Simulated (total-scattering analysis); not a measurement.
# S(Q) of liquid Au₉₀Cu₁₀

The sample is liquid Au₉₀Cu₁₀ at 1560 K, 600 atoms in a periodic box. The method: classical molecular dynamics, EAM universal-3 functions (Foiles, Baskes and Daw, Phys. Rev. B 33, 7983 (1986)). The density is 16.50 g/cm³. All curves are averages over 8.4 ps. How it was made: 600 atoms placed at random at 16.6 g/cm³, melted at 1830 K for 8 ps, cooled at 50 K/ps. Whether it lies above its melting point isn't tested.

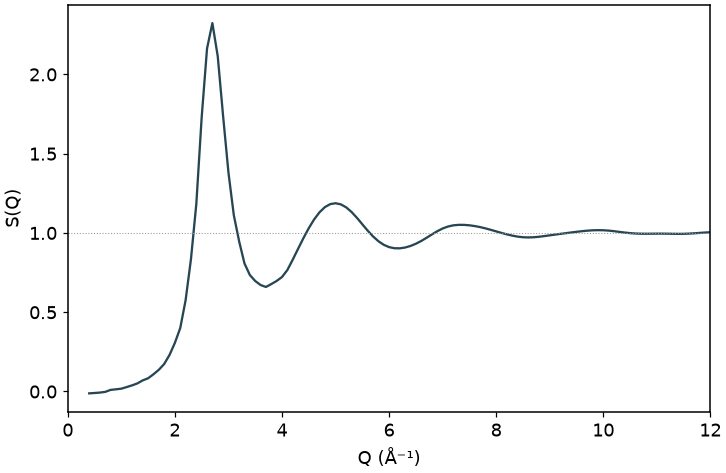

S(Q) has its highest peak at Q = 2.69 Å⁻¹, where it reaches about 2.3. The neutron curve nearly falls on the X-ray one that is drawn, although some pairs have other weights for each. The nearest neighbours lie 2.77 Å apart, so the product of peak position and distance is 7.5. Close-packed liquid metals have 7.3 to 7.8. Another peak follows at 5.0 Å⁻¹.

Unless a measurement is named, the values are calculated.

The run (LAMMPS, dynamics of 14265 steps in all, CuAu9, 600 atoms) took 7.9 s on 1 thread of Arm Neoverse V2, shared host.
